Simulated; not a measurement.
# The vacancy V_Cs in CsHgF3 (Pm-3m) at charge 0

Aim: the structure, spin and electronic states of V_Cs in CsHgF3 (Pm-3m) with charge 0. The model is a cell of 40 host atoms with 1 Cs taken out.

Calculated with an electronic-structure code; plane-wave PAW DFT, PBEsol and LDA; relaxation and single points of a defect supercell.

## (1) Starting point

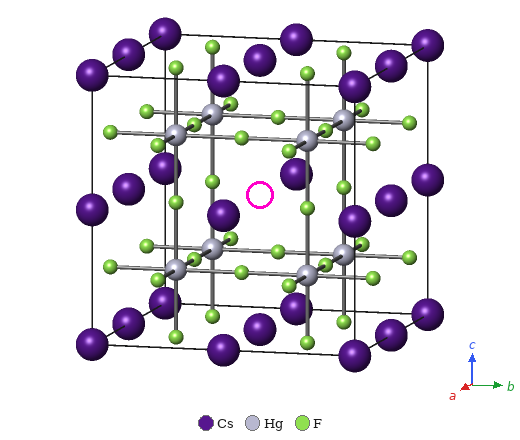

The cell as given, slightly off an axis (caesium purple, mercury light grey, fluorine green). A ring marks the centre wherever it is empty. Some periodic images of atoms are drawn too.

The cell holds 39 atoms: 7 Cs, 8 Hg and 24 F. Cell: a = 9.143 Å, b = 9.143 Å, c = 9.143 Å, α = 90.0°, β = 90.0°, γ = 90.0°. It derives from CsHgF3 (space group Pm-3m). Nearest the centre at fractional (0.500, 0.500, 0.500): F39 at 3.23 Å, F28 at 3.23 Å, F35 at 3.23 Å, F29 at 3.23 Å, F19 at 3.23 Å, F20 at 3.23 Å, F15 at 3.23 Å, F9 at 3.23 Å.

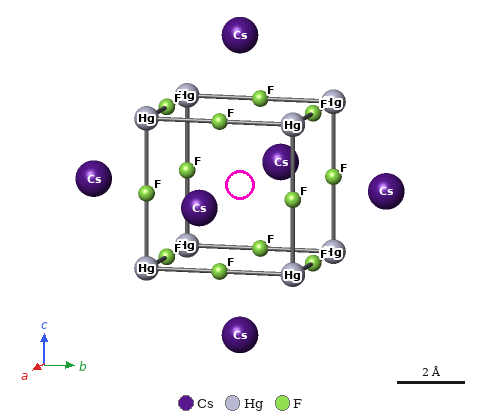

The atoms within 5 Å of the centre. A ring marks the centre wherever it is empty.

Screening for the image-charge correction: ε∞ = 3.33, ε0 = 15.26, computed on the host (DFPT, PBEsol).

The cell's shortest repeat is 9.1 Å.

The run is spin-polarised, with the moment locked to 1 μB.

## (2) Geometry, PBEsol

Random displacements of about 0.08 Å break the site symmetry at the start, so that the relaxation can reach a distorted minimum if there is one. Forces are taken at the zone centre alone. The electron count is odd, so at least one spin is unpaired; this run locks the moment at 1 μB.

File q0_M1.relax/input.yaml:

```yaml
crystal:
  lattice:
    - [9.1429157, 0.0, 0.0]
    - [0.0, 9.1429157, 0.0]
    - [0.0, 0.0, 9.1429157]
  atoms:
    - { symbol: Cs, position: [0.0, 0.0, 0.0] }
    - { symbol: Hg, position: [0.25, 0.25, 0.25] }
    - { symbol: F, position: [0.0, 0.25, 0.25] }
    - { symbol: F, position: [0.25, 0.25, 0.0] }
    - { symbol: F, position: [0.25, 0.0, 0.25] }
    - { symbol: Cs, position: [0.0, 0.0, 0.5] }
    - { symbol: Hg, position: [0.25, 0.25, 0.75] }
    - { symbol: F, position: [0.0, 0.25, 0.75] }
    - { symbol: F, position: [0.25, 0.25, 0.5] }
    - { symbol: F, position: [0.25, 0.0, 0.75] }
    - { symbol: Cs, position: [0.0, 0.5, 0.0] }
    - { symbol: Hg, position: [0.25, 0.75, 0.25] }
    - { symbol: F, position: [0.0, 0.75, 0.25] }
    - { symbol: F, position: [0.25, 0.75, 0.0] }
    - { symbol: F, position: [0.25, 0.5, 0.25] }
    - { symbol: Cs, position: [0.0, 0.5, 0.5] }
    - { symbol: Hg, position: [0.25, 0.75, 0.75] }
    - { symbol: F, position: [0.0, 0.75, 0.75] }
    - { symbol: F, position: [0.25, 0.75, 0.5] }
    - { symbol: F, position: [0.25, 0.5, 0.75] }
    - { symbol: Cs, position: [0.5, 0.0, 0.0] }
    - { symbol: Hg, position: [0.75, 0.25, 0.25] }
    - { symbol: F, position: [0.5, 0.25, 0.25] }
    - { symbol: F, position: [0.75, 0.25, 0.0] }
    - { symbol: F, position: [0.75, 0.0, 0.25] }
    - { symbol: Cs, position: [0.5, 0.0, 0.5] }
    - { symbol: Hg, position: [0.75, 0.25, 0.75] }
    - { symbol: F, position: [0.5, 0.25, 0.75] }
    - { symbol: F, position: [0.75, 0.25, 0.5] }
    - { symbol: F, position: [0.75, 0.0, 0.75] }
    - { symbol: Cs, position: [0.5, 0.5, 0.0] }
    - { symbol: Hg, position: [0.75, 0.75, 0.25] }
    - { symbol: F, position: [0.5, 0.75, 0.25] }
    - { symbol: F, position: [0.75, 0.75, 0.0] }
    - { symbol: F, position: [0.75, 0.5, 0.25] }
    - { symbol: Hg, position: [0.75, 0.75, 0.75] }
    - { symbol: F, position: [0.5, 0.75, 0.75] }
    - { symbol: F, position: [0.75, 0.75, 0.5] }
    - { symbol: F, position: [0.75, 0.5, 0.75] }
  host:
    repeats: [2, 2, 2]
    atoms:
      - { symbol: Cs, position: [0.0, 0.0, 0.0] }
      - { symbol: Hg, position: [0.5, 0.5, 0.5] }
      - { symbol: F, position: [0.0, 0.5, 0.5] }
      - { symbol: F, position: [0.5, 0.5, 0.0] }
      - { symbol: F, position: [0.5, 0.0, 0.5] }
basis:
  ecutwfc: 420
  xc_grid: 2
hamiltonian:
  xc: pbesol
kpoints:
  mp_grid: { grid: [1, 1, 1] }
magnetization:
  spin_polarized: true
  initial_magnetization: 1
  spin_locking: { lock_magnetization: hard }
scf:
  occupations: { method: fixed }
  max_iter: 60
output:
  forces: true
  charged_corrections:
    epsilon: 3.33
    static_epsilon: 15.26
    defect_position: [0.5, 0.5, 0.5]
relax:
  f_tol: 0.01
  max_steps: 80
  random_displacement: { amplitude: 0.08, seed: 7923 }
checkpoint:
  write: "../q0_M1.relax.run"
  compress: false
  write_wavefunctions: true
  write_every: 100000
```

Launch:

```bash
dft run input.yaml --threads 4 --pin off --max-ram 6594MiB --backend cpu --events-out ev --progress --plain --runs-dir out
```

Numbers of over 12 decimals in the logs are rounded to 6 here.

What it wrote:

```text
[... repeated set-up lines and file paths are left out, and long positions are rounded to six places ...]
Engine: dft, aarch64-unknown-linux-gnu
Pseudopotentials: kind: paw
Pseudopotential: Cs, paw, valence charge 9, recommended cutoff 420 eV (normal), Cs.paw
Pseudopotential: Hg, paw, valence charge 20, recommended cutoff 420 eV (normal), Hg.paw
Pseudopotential: F, paw, valence charge 7, recommended cutoff 420 eV (normal), F.paw
Functional definition: PBEsol
  exchange = pbesol_x
  correlation = pbesol_c
Crystal: 39 atoms, lattice volume = 764.283 Å³
Basis set: ecut = 420 eV, 14939 PW (Γ), exchange–correlation on 128×128×128 points (8 copies of the dense FFT grid, shifted against one another)
Bands: 236, of which v1, the nominal top of the filled ones, is band 196 counted from 1 (195 counted from 0)
Symmetry: 1 space group operations
k-points: 1
Non-local potential: Cs, projectors of the file, l = 0: 3, l = 1: 2, l = 2: 2, l = 3: 2
Non-local potential: Hg, projectors of the file, l = 0: 3, l = 1: 2, l = 2: 2, l = 3: 1
Non-local potential: F, projectors of the file, l = 0: 2, l = 1: 2, l = 2: 1
PAW form: soft (Blöchl's): semilocal exchange-correlation on the pseudo side does not see the compensation charge
PAW frozen core: Cs, regenerated for the run's functional, and the local potential with it (the file was generated under x = pbe(κ = 0.804, μ = 0.219515), c = pbe(β = 0.066725))
PAW frozen core: Hg, regenerated for the run's functional, and the local potential with it (the file was generated under x = pbe(κ = 0.804, μ = 0.219515), c = pbe(β = 0.066725))
PAW frozen core: F, regenerated for the run's functional, and the local potential with it (the file was generated under x = pbe(κ = 0.804, μ = 0.219515), c = pbe(β = 0.066725))
PAW one-centre angular grid: Cs, 194 points (default); XC on 64 Gauss nodes
PAW one-centre angular grid: Hg, 590 points (default); XC on 64 Gauss nodes
PAW one-centre angular grid: F, 110 points (default); XC on 64 Gauss nodes
Initial density: superposition of atomic densities (chi_scale 0.1, normalization cell, long waves kept (reshape's long-wave potential 0.32 eV rms))
Starting moments: Σ|m| = 1 μB on 39 of 39 sites
Initial wavefunctions: pseudopotential atomic-orbital guess
Functional: x = pbesol(κ = 0.804, μ = 0.123457), c = pbesol(β = 0.046)
SCF iter   1: F=—  HF=-167730.643205 eV  |F-HF|=—  |Δ(HF+E_count)|=         —  Δρ=1.02e-1 (↑9.85e-2 ↓1.02e-1)  dr2=2.73e2  dr2_m=1.58e-1  M=1.000 μB ∫|m|=1.090 μB  β_m=0.30  ethr=3.10e-3  ⟨swp⟩=4.0  Hψ=1522  notcnv=0  defer=72
preconditioner: auto → Resta (q_TF=auto, 2.440 Å⁻¹)  ε∞=4.3  [insulator: Δε(μ)=0.029 eV  Ē_g=13.319 eV  n_scr=178 (ndim 8)  ℏωp=24.3 eV  f_vac=0.077  ε∞_Penn≈4.3]
spin=Collinear: Resta preconditioning applied to the charge; magnetization (m = ρ↑ − ρ↓) channel mixes plain (no charge-response kernel on spin).
[...]
SCF iter   8: F=—  HF=-167662.865022 eV  |F-HF|=—  |Δ(HF+E_count)|=   8.35e-2  Δρ=8.45e-3 (↑2.31e-3 ↓8.45e-3)  dr2=7.68e-1  dr2_m=8.70e-2  M=1.000 μB ∫|m|=1.183 μB  β_m=0.38  ethr=3.26e-4  ⟨swp⟩=2.0  Hψ=538  notcnv=0  defer=77
SCF iter   9: F=—  HF=-167662.813693 eV  |F-HF|=—  |Δ(HF+E_count)|=   5.13e-2  Δρ=1.01e-2 (↑1.27e-3 ↓1.01e-2)  dr2=1.32e0  dr2_m=1.71e-1  M=1.000 μB ∫|m|=1.220 μB  β_m=0.36  ethr=1.96e-4  ⟨swp⟩=2.0  Hψ=467  notcnv=0  defer=77
SCF iter  10: F=—  HF=-167662.817609 eV  |F-HF|=—  |Δ(HF+E_count)|=   3.92e-3  Δρ=8.21e-3 (↑1.15e-3 ↓8.21e-3)  dr2=7.83e-1  dr2_m=1.06e-1  M=1.000 μB ∫|m|=1.185 μB  β_m=0.33  ethr=1.96e-4  ⟨swp⟩=2.0  Hψ=408  notcnv=0  defer=76
[...]
SCF iter  51: F=-167662.589897 eV  HF=-167662.775382 eV  |F-HF|=1.85e-1  |Δ(HF+E_count)|=   1.35e-4  Δρ=4.94e-3 (↑9.84e-5 ↓4.94e-3)  dr2=2.12e-1  dr2_m=4.26e-2  M=1.000 μB ∫|m|=1.175 μB  β_m=0.02  ethr=5.45e-5  ⟨swp⟩=1.0  Hψ=406  notcnv=0  defer=66
SCF iter  52: F=-167662.439672 eV  HF=-167662.775525 eV  |F-HF|=3.36e-1  |Δ(HF+E_count)|=   1.42e-4  Δρ=5.98e-3 (↑1.00e-4 ↓5.98e-3)  dr2=3.75e-1  dr2_m=6.22e-2  M=1.000 μB ∫|m|=1.183 μB  β_m=0.00  ethr=5.43e-5  ⟨swp⟩=1.0  Hψ=406  notcnv=0  defer=66
SCF iter  53: F=-167662.348399 eV  HF=-167662.777756 eV  |F-HF|=4.29e-1  |Δ(HF+E_count)|=   2.23e-3  Δρ=6.68e-3 (↑1.12e-4 ↓6.68e-3)  dr2=4.78e-1  dr2_m=7.74e-2  M=1.000 μB ∫|m|=1.187 μB  β_m=0.01  ethr=5.43e-5  ⟨swp⟩=1.0  Hψ=406  notcnv=0  defer=66
SCF iter  54: F=-167662.357567 eV  HF=-167662.777801 eV  |F-HF|=4.20e-1  |Δ(HF+E_count)|=   4.46e-5  Δρ=6.50e-3 (↑1.12e-4 ↓6.50e-3)  dr2=4.66e-1  dr2_m=7.33e-2  M=1.000 μB ∫|m|=1.188 μB  β_m=0.01  ethr=5.43e-5  ⟨swp⟩=1.0  Hψ=406  notcnv=0  defer=66
SCF iter  55: F=-167662.366276 eV  HF=-167662.777055 eV  |F-HF|=4.11e-1  |Δ(HF+E_count)|=   7.45e-4  Δρ=6.51e-3 (↑1.12e-4 ↓6.51e-3)  dr2=4.57e-1  dr2_m=7.37e-2  M=1.000 μB ∫|m|=1.188 μB  β_m=0.00  ethr=5.43e-5  ⟨swp⟩=1.0  Hψ=406  notcnv=0  defer=66
SCF iter  56: F=-167662.433118 eV  HF=-167662.777399 eV  |F-HF|=3.44e-1  |Δ(HF+E_count)|=   3.44e-4  Δρ=6.63e-3 (↑1.23e-4 ↓6.63e-3)  dr2=3.92e-1  dr2_m=7.60e-2  M=1.000 μB ∫|m|=1.184 μB  β_m=0.03  ethr=5.43e-5  ⟨swp⟩=1.0  Hψ=406  notcnv=0  defer=66
SCF iter  57: F=-167662.393519 eV  HF=-167662.776367 eV  |F-HF|=3.83e-1  |Δ(HF+E_count)|=   1.03e-3  Δρ=6.39e-3 (↑1.16e-4 ↓6.39e-3)  dr2=4.27e-1  dr2_m=7.14e-2  M=1.000 μB ∫|m|=1.182 μB  β_m=0.01  ethr=5.43e-5  ⟨swp⟩=1.0  Hψ=406  notcnv=0  defer=66
SCF iter  58: F=-167662.431514 eV  HF=-167662.778279 eV  |F-HF|=3.47e-1  |Δ(HF+E_count)|=   1.91e-3  Δρ=6.50e-3 (↑1.33e-4 ↓6.50e-3)  dr2=3.92e-1  dr2_m=7.28e-2  M=1.000 μB ∫|m|=1.181 μB  β_m=0.02  ethr=5.43e-5  ⟨swp⟩=1.0  Hψ=886  notcnv=0
SCF iter  59: F=-167662.355765 eV  HF=-167662.777462 eV  |F-HF|=4.22e-1  |Δ(HF+E_count)|=   8.18e-4  Δρ=6.72e-3 (↑1.15e-4 ↓6.72e-3)  dr2=4.71e-1  dr2_m=7.83e-2  M=1.000 μB ∫|m|=1.187 μB  β_m=0.01  ethr=5.43e-5  ⟨swp⟩=1.0  Hψ=886  notcnv=0
SCF iter  60: F=-167662.426241 eV  HF=-167662.776470 eV  |F-HF|=3.50e-1  |Δ(HF+E_count)|=   9.91e-4  Δρ=6.14e-3 (↑9.58e-5 ↓6.14e-3)  dr2=3.91e-1  dr2_m=6.57e-2  M=1.000 μB ∫|m|=1.183 μB  β_m=0.02  ethr=5.43e-5  ⟨swp⟩=1.0  Hψ=886  notcnv=0
Error: did not converge after 60 iterations: dr2 = 3.91e-1 (threshold 2.50e-6), under the density mixer `msr1`, which `scf.mixing.algorithm: auto` chose by the deck's other keys (a typed `msr1` with `scf.mixing.negative_modes: turned` turns such directions [...]
```

Run time: 34 s. Hardware: 4 threads of Arm Neoverse V2, shared host; peak memory 1.2 GiB.

Reading the cycles: dr2 is the Hartree energy of the density residual (eV), the measure of convergence; HF is the Harris–Foulkes estimate of the energy, which meets the free energy F at convergence.

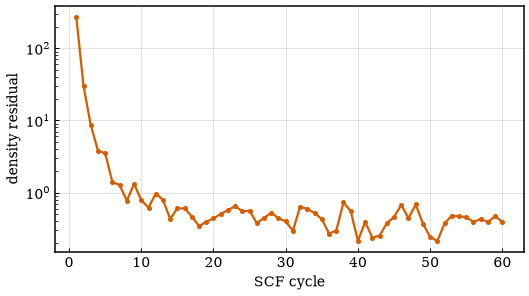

Residual by cycle in this run.

The run stopped without converging, so none of its numbers is a property of the system.

After 60 cycles the residual stands at 0.39, against 0.30 at cycle 31 and a least value of 0.21. The cap of 60 cycles in the input ended the loop.

The program's message: “Error: did not converge after 60 iterations: dr2 = 3.91e-1 (threshold 2.50e-6), under the density mixer `msr1`, which `scf.mixing.algorithm: auto` chose by the deck's other keys (a typed `msr1` with ` …”

(Continued in part 2 of 4.)

[Logs are printed without paths, hosts, clocks, repeated set-up lines and the standing remarks that a program may print on its own settings, such as how far it seeks lower states.]

[Hosts, paths, dates, database ids (printed as entryN), source tags and the programs' standing remarks are cut or masked in the printed files.]

[A defect's name tells the site on which it was built; relaxed atoms can leave that site.]

[For some hosts the program warned that the k-mesh of the response run may be too coarse for force constants and the static dielectric constant; such warnings are not shown here.]
